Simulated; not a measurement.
# The substitutional impurity Bi_Se in Li2Se (Fm-3m) at charge 0

How does the lattice of Li2Se (Fm-3m) respond to Bi_Se at charge 0, and which states lie at the filling edge? The model is a cell of 48 host atoms with 1 Se taken out and 1 Bi put in.

Program: an electronic-structure code. Level of theory: plane-wave PAW DFT, PBE; relaxation of all atoms of a supercell; PAW set soft_1. Results are calculated unless marked as measured.

## Step 1: The starting structure

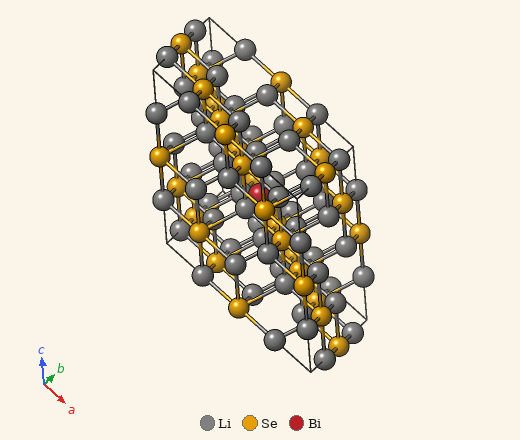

Start, viewed slightly off an axis; lithium grey, selenium orange, bismuth red. Some periodic images of atoms are drawn too.

The cell holds 48 atoms: 32 Li, 15 Se and 1 Bi. Cell: a = 10.404 Å, b = 10.404 Å, c = 10.404 Å, α = 109.5°, β = 109.5°, γ = 109.5°. It derives from Li2Se (space group Fm-3m). Nearest the centre at fractional (0.500, 0.250, 0.250): Bi42 at 0.00 Å, Li25 at 2.60 Å, Li22 at 2.60 Å, Li26 at 2.60 Å, Li11 at 2.60 Å, Li10 at 2.60 Å, Li5 at 2.60 Å, Li31 at 2.60 Å.

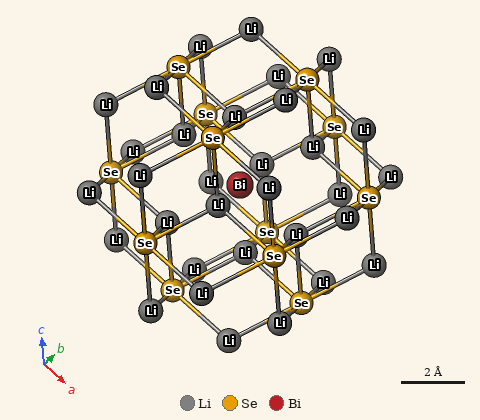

The atoms within 5 Å of the centre.

Screening for the image-charge correction: ε∞ = 4.40, ε0 = 8.24, computed on the host (DFPT, PBEsol).

The cell's shortest repeat is 10.4 Å.

Spin is on, and the cell's moment is fixed at 1 μB.

## Step 2: Geometry, PBE

Random displacements of about 0.05 Å break the site symmetry at the start, so that the relaxation can reach a distorted minimum if there is one. Forces are taken at the zone centre alone. The electron count is odd, so at least one spin is unpaired; this run locks the moment at 1 μB.

The input, q0_M1.relax/input.yaml:

```yaml
crystal:
  lattice:
    - [-6.00652485, 6.00652485, 6.00652485]
    - [6.00652485, -6.00652485, 6.00652485]
    - [6.00652485, 6.00652485, -6.00652485]
  atoms:
    - { symbol: Li, position: [0.0, 0.0, 0.25] }
    - { symbol: Li, position: [0.0, 0.25, 0.0] }
    - { symbol: Li, position: [0.0, 0.5, 0.75] }
    - { symbol: Li, position: [0.0, 0.75, 0.5] }
    - { symbol: Li, position: [0.25, 0.0, 0.0] }
    - { symbol: Li, position: [0.25, 0.25, 0.75] }
    - { symbol: Li, position: [0.25, 0.5, 0.5] }
    - { symbol: Li, position: [0.25, 0.75, 0.25] }
    - { symbol: Li, position: [0.5, 0.0, 0.75] }
    - { symbol: Li, position: [0.5, 0.25, 0.5] }
    - { symbol: Li, position: [0.5, 0.5, 0.25] }
    - { symbol: Li, position: [0.5, 0.75, 0.0] }
    - { symbol: Li, position: [0.75, 0.0, 0.5] }
    - { symbol: Li, position: [0.75, 0.25, 0.25] }
    - { symbol: Li, position: [0.75, 0.5, 0.0] }
    - { symbol: Li, position: [0.75, 0.75, 0.75] }
    - { symbol: Li, position: [0.0, 0.0, 0.75] }
    - { symbol: Li, position: [0.0, 0.25, 0.5] }
    - { symbol: Li, position: [0.0, 0.5, 0.25] }
    - { symbol: Li, position: [0.0, 0.75, 0.0] }
    - { symbol: Li, position: [0.25, 0.0, 0.5] }
    - { symbol: Li, position: [0.25, 0.25, 0.25] }
    - { symbol: Li, position: [0.25, 0.5, 0.0] }
    - { symbol: Li, position: [0.25, 0.75, 0.75] }
    - { symbol: Li, position: [0.5, 0.0, 0.25] }
    - { symbol: Li, position: [0.5, 0.25, 0.0] }
    - { symbol: Li, position: [0.5, 0.5, 0.75] }
    - { symbol: Li, position: [0.5, 0.75, 0.5] }
    - { symbol: Li, position: [0.75, 0.0, 0.0] }
    - { symbol: Li, position: [0.75, 0.25, 0.75] }
    - { symbol: Li, position: [0.75, 0.5, 0.5] }
    - { symbol: Li, position: [0.75, 0.75, 0.25] }
    - { symbol: Se, position: [0.0, 0.0, 0.0] }
    - { symbol: Se, position: [0.0, 0.25, 0.75] }
    - { symbol: Se, position: [0.0, 0.5, 0.5] }
    - { symbol: Se, position: [0.0, 0.75, 0.25] }
    - { symbol: Se, position: [0.25, 0.0, 0.75] }
    - { symbol: Se, position: [0.25, 0.25, 0.5] }
    - { symbol: Se, position: [0.25, 0.5, 0.25] }
    - { symbol: Se, position: [0.25, 0.75, 0.0] }
    - { symbol: Se, position: [0.5, 0.0, 0.5] }
    - { symbol: Se, position: [0.5, 0.25, 0.25] }
    - { symbol: Se, position: [0.5, 0.5, 0.0] }
    - { symbol: Se, position: [0.5, 0.75, 0.75] }
    - { symbol: Se, position: [0.75, 0.0, 0.25] }
    - { symbol: Se, position: [0.75, 0.25, 0.0] }
    - { symbol: Se, position: [0.75, 0.5, 0.75] }
    - { symbol: Se, position: [0.75, 0.75, 0.5] }
  supercell: [1, 1, 1]
  defects: [{ substitution: { at: 41, symbol: Bi } }]
basis:
  ecutwfc: 420
  xc_grid: 2
hamiltonian:
  xc: pbe
  pseudopotentials: { kind: paw, paw: { folder: soft_1 } }
kpoints:
  mp_grid: { grid: [1, 1, 1] }
magnetization:
  spin_polarized: true
  initial_magnetization: 1
  spin_locking: { lock_magnetization: hard }
scf:
  occupations: { method: fixed }
  max_iter: 80
output:
  forces: true
  charged_corrections:
    epsilon: 4.4
    static_epsilon: 8.24
    defect_position: [0.5, 0.25, 0.25]
relax:
  f_tol: 0.02
  max_steps: 60
  random_displacement: { amplitude: 0.05, seed: 6281 }
checkpoint:
  write: "../q0_M1.relax.run"
  compress: false
  write_wavefunctions: true
  write_every: 100000
```

Launch:

```
> dft run input.yaml --threads 8 --pin off --max-ram 17899MiB --backend cpu --events-out ev --progress --plain --runs-dir out
```

Numbers of over 12 decimals in the logs are rounded to 6 here.

What it wrote:

```text
[... repeated set-up lines and file paths are left out, and long positions are rounded to six places ...]
Engine: dft, x86_64-unknown-linux-gnu
Pseudopotentials: kind: paw
Pseudopotential: Li, paw, valence charge 3, recommended cutoff 420 eV (normal), soft_1/Li.paw
Pseudopotential: Se, paw, valence charge 16, recommended cutoff 420 eV (normal), soft_1/Se.paw
Pseudopotential: Bi, paw, valence charge 15, recommended cutoff 420 eV (normal), soft_1/Bi.paw
Functional definition: PBE
  parameter kappa = 0.804
  parameter beta = 0.066725
  exchange = pbe_x(kappa = kappa, mu = beta*pi^2/3)
  correlation = pbe_c(beta = beta)
Crystal: 48 atoms, lattice volume = 866.822 Å³
Basis set: ecut = 420 eV, 16949 PW (Γ), exchange–correlation on 144×144×144 points (8 copies of the dense FFT grid, shifted against one another)
Bands: 224, of which v1, the nominal top of the filled ones, is band 176 counted from 1 (175 counted from 0)
Symmetry: 1 space group operations
k-points: 1
Non-local potential: Li, projectors of the file, l = 0: 3, l = 1: 2, l = 2: 1
Non-local potential: Se, projectors of the file, l = 0: 2, l = 1: 2, l = 2: 3, l = 3: 1
Non-local potential: Bi, projectors of the file, l = 0: 2, l = 1: 2, l = 2: 2, l = 3: 1
PAW form: soft (Blöchl's): semilocal exchange-correlation on the pseudo side does not see the compensation charge
PAW one-centre angular grid: Li, 110 points (default); XC on 96 Gauss nodes
PAW one-centre angular grid: Se, 590 points (default); XC on 64 Gauss nodes
PAW one-centre angular grid: Bi, 590 points (default); XC on 64 Gauss nodes
Initial density: superposition of atomic densities (chi_scale 0.1, normalization cell, long waves kept (reshape's long-wave potential 0.14 eV rms))
Starting moments: Σ|m| = 1 μB on 48 of 48 sites
Initial wavefunctions: pseudopotential atomic-orbital guess
Functional: x = pbe(κ = 0.804, μ = 0.219515), c = pbe(β = 0.066725)
SCF iter   1: F=—  HF=-101043.115318 eV  |F-HF|=—  |Δ(HF+E_count)|=         —  Δρ=1.82e-2 (↑1.55e-2 ↓1.82e-2)  dr2=1.24e1  dr2_m=5.13e-2  M=1.000 μB ∫|m|=1.013 μB  β_m=0.30  ethr=3.10e-3  ⟨swp⟩=5.0  Hψ=1232  notcnv=0  defer=88
preconditioner: auto → Resta (q_TF=auto, 2.347 Å⁻¹)  ε∞=3.0  [insulator: Δε(μ)=0.016 eV  Ē_g=10.081 eV  n_scr=200 (ndim 8)  ℏωp=14.2 eV  f_vac=0.000  ε∞_Penn≈3.0]
spin=Collinear: Resta preconditioning applied to the charge; magnetization (m = ρ↑ − ρ↓) channel mixes plain (no charge-response kernel on spin).
SCF iter   2: F=—  HF=-101041.425142 eV  |F-HF|=—  |Δ(HF+E_count)|=    1.69e0  Δρ=1.28e-2 (↑1.11e-2 ↓1.28e-2)  dr2=4.97e0  dr2_m=3.23e-2  M=1.000 μB ∫|m|=1.023 μB  β_m=0.57  ethr=3.10e-3  ⟨swp⟩=3.0  Hψ=480  notcnv=0  defer=90
SCF iter   3: F=—  HF=-101041.060594 eV  |F-HF|=—  |Δ(HF+E_count)|=   3.65e-1  Δρ=5.66e-3 (↑3.05e-3 ↓5.66e-3)  dr2=8.93e-1  dr2_m=4.44e-2  M=1.000 μB ∫|m|=1.082 μB  β_m=0.66  ethr=1.42e-3  ⟨swp⟩=3.0  Hψ=472  notcnv=0  defer=89
SCF iter   4: F=—  HF=-101041.104458 eV  |F-HF|=—  |Δ(HF+E_count)|=   4.39e-2  Δρ=3.87e-3 (↑1.48e-3 ↓3.87e-3)  dr2=3.92e-1  dr2_m=2.40e-2  M=1.000 μB ∫|m|=1.078 μB  β_m=0.63  ethr=2.54e-4  ⟨swp⟩=3.0  Hψ=529  notcnv=0  defer=90
SCF iter   5: F=—  HF=-101041.132086 eV  |F-HF|=—  |Δ(HF+E_count)|=   2.76e-2  Δρ=2.50e-3 (↑6.36e-4 ↓2.50e-3)  dr2=1.42e-1  dr2_m=1.13e-2  M=1.000 μB ∫|m|=1.077 μB  β_m=0.73  ethr=1.12e-4  ⟨swp⟩=2.0  Hψ=413  notcnv=0  defer=93
SCF iter   6: F=—  HF=-101041.147720 eV  |F-HF|=—  |Δ(HF+E_count)|=   1.56e-2  Δρ=1.76e-3 (↑2.68e-4 ↓1.76e-3)  dr2=6.29e-2  dr2_m=6.06e-3  M=1.000 μB ∫|m|=1.083 μB  β_m=0.87  ethr=4.05e-5  ⟨swp⟩=2.0  Hψ=447  notcnv=0  defer=93
SCF iter   7: F=—  HF=-101041.153143 eV  |F-HF|=—  |Δ(HF+E_count)|=   5.42e-3  Δρ=7.04e-4 (↑9.75e-5 ↓7.04e-4)  dr2=9.94e-3  dr2_m=1.04e-3  M=1.000 μB ∫|m|=1.096 μB  β_m=0.89  ethr=1.79e-5  ⟨swp⟩=2.5  Hψ=503  notcnv=0  defer=93
[...]
relax step   4: F+E_penalty+E_count = -101041.66412493 eV  Δ(F+E_penalty+E_count) = -5.330e-2 eV  max|allowed force component| = 4.436e-2 eV/Å  Δτ_max = 0.0573 Å  (10 SCF iters, accepted)
[...]
relax step   6: F+E_penalty+E_count = -101041.67528519 eV  Δ(F+E_penalty+E_count) = -1.116e-2 eV  max|allowed force component| = 2.320e-2 eV/Å  Δτ_max = 0.0485 Å  (8 SCF iters, accepted)
[...]
relax step   8: F+E_penalty+E_count = -101041.68058750 eV  Δ(F+E_penalty+E_count) = -2.506e-3 eV  max|allowed force component| = 5.573e-3 eV/Å  Δτ_max = 0.0170 Å  (8 SCF iters, accepted)
NSCF: frozen V_eff on 1 k-points
[...]
SCF converged after 8 iterations
Stability checked in part: among states of this total moment the steps that led to this state did not find it unstable. No probe was made; neither looks for a lower state of another moment (fixed_total_moment; see scf.lower_state_search)
Magnetization: 1.0000 μB (176.0000 up, 175.0000 down)
Absolute magnetization: 1.1106 μB (∫|ρ↑−ρ↓|, with the PAW one-centre terms)
Spin contamination: 0.0030 ħ² per cell (⟨S²⟩ above its minimum at these occupations)
Per-site moments (μB) at R_I (Å): [(0.000859317, 1.066168), (0.000841898, 1.066009), (0.000853619, 1.066158), [... 45 left out ...]
Free energy (F): -101041.680588 eV
Harris-Foulkes:  -101041.680588 eV  (|F-HF|=2.04e-10)
Internal energy: -101041.680588 eV  (E = F + TS)
E sigma→0 (E₀):  -101041.680588 eV
Fermi energy:    4.321065 (↑ 4.181093, ↓ 4.321065) eV
--- Per-component energies (eV) ---
  E_band       = -9181.616829
  E_kinetic    = 2477.817291
  E_local      = -50742.262153  (includes V_loc(G=0)·N_el)
  E_nonlocal   = -5540.076530
  E_hartree    = 25096.973244
  E_xc         = -1736.406963
  E_vxc        = -1885.937079  (∫ρ·V_xc dr)
  E_paw        = -43390.367610  (= ΣΔE_a)
  E_vpaw       = -3685.108323  (= ΣTr[D̂ρ^β])
  E_aug_tail   = 0.003471  (compensation charges beyond the density's cutoff)
  E_ewald      = -27207.361336
  E_smearing   = -0.000000  (= −TS)
  E_closure    = -0.000000  (closes the sum)
  Σ components = -101041.680588   (vs F -101041.680588, Δ=0.00e0)
--- Forces (eV/Å), atoms counted from 1 ---
  atom   1  Li    -0.00358817    -0.00106756     0.00061415
  atom   2  Li    -0.00347613     0.00230887    -0.00108915
  [... 2 atoms left out ...]
  atom   5  Li     0.00302300    -0.00139675     0.00045089
  [... 4 atoms left out ...]
  atom  10  Li    -0.00457291     0.00405648     0.00028133
  atom  11  Li    -0.00322026    -0.00447395     0.00054542
  [... 2 atoms left out ...]
  atom  14  Li     0.00385363     0.00168553    -0.00241226
  [... 7 atoms left out ...]
  atom  22  Li    -0.00326614    -0.00164362     0.00355745
  [... 2 atoms left out ...]
  atom  25  Li     0.00344971     0.00157961    -0.00070213
  atom  26  Li     0.00557278    -0.00336228    -0.00151614
  [... 4 atoms left out ...]
  atom  31  Li    -0.00195481     0.00359810     0.00095596
  [... 10 atoms left out ...]
  atom  42  Bi     0.00063364    -0.00040924    -0.00031429
  atom  43  Se    -0.00330660    -0.00258028     0.00406227
  [... 5 atoms left out ...]
  max |Σ_I F_I| component: 3.01e-5 eV/Å
--- Band table (eV) ---
  k-point 0 ↑: bands = ["-42.2227", "-42.2222", "-42.2208", "-42.2203", [... 216 left out ...] "10.9831", "11.0121", "11.0158", "11.0432"]
  k-point 0 ↓: bands = ["-42.2217", "-42.2213", "-42.2198", "-42.2193", [... 216 left out ...] "10.9851", "11.0138", "11.0175", "11.0627"]
--- Relaxed structure (8 steps of the walk, 6 accepted, 0 SCFs on fresh bases) ---
  F+E_penalty+E_count = -101041.68058750 eV   max|allowed force component| = 5.573e-3 eV/Å
  atoms:
    - { symbol: Li, position: [-0.002465, -0.003107, 0.249310] }
    - { symbol: Li, position: [-0.002346, 0.248862, -0.002679] }
    [... 2 atoms left out ...]
    - { symbol: Li, position: [0.227774, -0.012734, -0.012292] }
    [... 4 atoms left out ...]
    - { symbol: Li, position: [0.499651, 0.239850, 0.511982] }
    - { symbol: Li, position: [0.500024, 0.511681, 0.240379] }
    [... 2 atoms left out ...]
    - { symbol: Li, position: [0.771817, 0.259397, 0.259583] }
    [... 7 atoms left out ...]
    - { symbol: Li, position: [0.227684, 0.239448, 0.240178] }
    [... 2 atoms left out ...]
    - { symbol: Li, position: [0.499712, -0.012753, 0.259548] }
    - { symbol: Li, position: [0.499954, 0.259099, -0.012259] }
    [... 4 atoms left out ...]
    - { symbol: Li, position: [0.771563, 0.511504, 0.511873] }
    [... 10 atoms left out ...]
    - { symbol: Bi, position: [0.499707, 0.249350, 0.249790] }
    - { symbol: Se, position: [0.499813, 0.506004, -0.006500] }
    [... 5 atoms left out ...]
```

It took 34 s on 8 threads of Intel Xeon at 2.60GHz (Ice Lake), shared host; peak memory 1.6 GiB.

The steps of the relaxation:

```csv
step,energy less that of the first step (eV),largest force component (eV/Å)
1,0.0000,0.5030
2,-0.4566,0.1507
3,-0.3763,0.2640
4,-0.5099,0.0444
5,-0.5077,0.0852
6,-0.5210,0.0232
7,-0.5238,0.0298
8,-0.5263,0.0056
```

Relaxation steps 3, 5 were tried and not accepted.

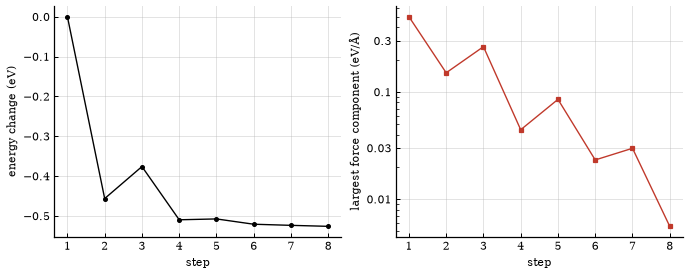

Energy and largest force along the relaxation.

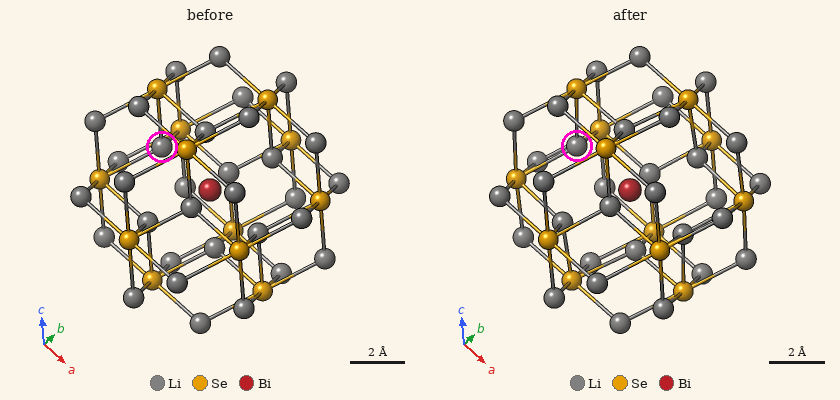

Before and after: the atoms that start within 5 Å of the centre. Li22, which moves most, is ringed if it is among them.

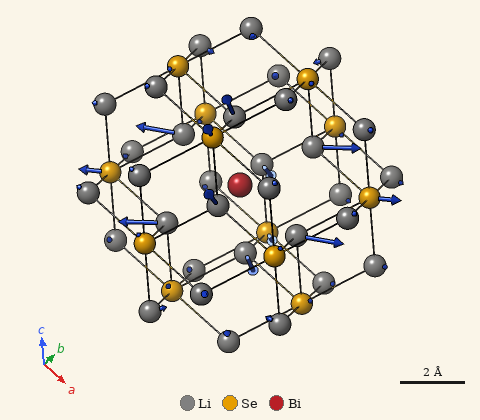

Displacements in the relaxation from the typed sites near the centre, exaggerated, the mean shift taken out; the longest in the cell stands for 0.19 Å.

The atoms that moved most (Å, from the sites as typed, ahead of the random displacement, the mean shift of all atoms taken out):

```csv
atom,dx,dy,dz,length
Li22,0.014,-0.131,-0.135,0.188
Li14,-0.014,0.131,0.134,0.188
Li5,-0.014,-0.132,-0.132,0.188
Li25,-0.015,0.131,-0.132,0.186
Li26,-0.016,-0.130,0.132,0.186
Li31,0.014,0.130,0.131,0.185
Li11,0.015,-0.129,0.132,0.185
Li10,0.016,0.130,-0.131,0.185
```

The largest force component ends at 0.0056 eV/Å, within the tolerance of 0.02 eV/Å. The energy fell by 0.53 eV, counted from the randomly displaced start.

Neighbours of Bi42 at the end:

```csv
atom,distance (Å)
Li11,2.762
Li25,2.762
Li31,2.762
Li10,2.762
Li5,2.762
Li26,2.763
Li14,2.764
Li22,2.764
```

## Step 3: A series in cutoff

The input, q0_M1.e250/input.yaml:

```yaml
crystal:
  checkpoint: "../q0_M1.relax.run"
  host: checkpoint
basis:
  ecutwfc: 250
  xc_grid: 2
hamiltonian:
  xc: pbe
  pseudopotentials: { kind: paw, paw: { folder: soft_1 } }
kpoints:
  mp_grid: { grid: [1, 1, 1], shift: [0.25, 0.25, 0.25] }
magnetization:
  spin_polarized: true
  initial_magnetization: 1
  spin_locking: { lock_magnetization: hard }
scf:
  occupations: { method: fixed }
  max_iter: 80
output:
  forces: true
  charged_corrections:
    epsilon: 4.4
    static_epsilon: 8.24
    defect_position: [0.5, 0.25, 0.25]
  eigenvalues: true
checkpoint:
  write: "../q0_M1.e250.run"
  compress: false
  write_wavefunctions: false
  write_every: 100000
```

Single points on the same structure, on Intel Xeon at 2.60GHz (Ice Lake), shared host:

```csv
setting,threads,energy less the last (eV),largest force (eV/Å),SCF cycles,time,peak memory (GiB)
ecutwfc 250,8,8.5753,0.034,10,5.6 s,1.3
ecutwfc 300,8,0.6324,0.029,10,6.5 s,1.6
ecutwfc 350,8,0.0349,0.027,10,8.1 s,1.9
ecutwfc 420,8,0.0101,0.027,10,10 s,2.3
ecutwfc 500,8,0.0043,0.027,10,12 s,2.9
ecutwfc 600,8,0.0016,0.027,10,17 s,3.7
ecutwfc 750,8,0.0000,0.027,10,22 s,4.8
```

## Step 4: Results

| Quantity | Value |
| --- | --- |
| charge | 0 |
| total moment | 1.00 μB, locked in the input |
| energy gained in the first finished relaxation of this state as set up | 0.53 eV, from the randomly displaced start |
| largest displacement from the ideal sites | 0.19 Å |
| neighbours of Bi42 | Li 2.76, Li 2.76, Li 2.76, Li 2.76, Li 2.76, Li 2.76, Li 2.76, Li 2.76 Å |
| move of Bi42 off its site | 0.00 Å |

At charge 0 the cell relaxes by 0.53 eV from its start (a figure that depends in part on that start) in its first finished relaxation; after the last one (PBE) atoms stand up to 0.19 Å from the ideal sites. The energy fell by 0.526 eV from the randomly displaced start; against the sites as typed, Li22 ends farthest off, by 0.19 Å, once the mean shift is taken out. The character of the states at the filling edge was not obtained, because no run with that analysis finished for this charge. Keep in mind: sampling at the zone centre alone can move energies of charged and open-shell states by tenths of an eV or more in cells of this size; PBE makes the gap too small and tends to spread out bound carriers; spin–orbit coupling, which can matter with heavy atoms, is left out.

[Logs are printed without paths, hosts, clocks, repeated set-up lines and the standing remarks that a program may print on its own settings, such as how far it seeks lower states.]

[Hosts, paths, dates, database ids (printed as entryN), source tags and the programs' standing remarks are cut or masked in the printed files.]

[A defect's name tells the site on which it was built; relaxed atoms can leave that site.]

[For some hosts the program warned that the k-mesh of the response run may be too coarse for force constants and the static dielectric constant; such warnings are not shown here.]
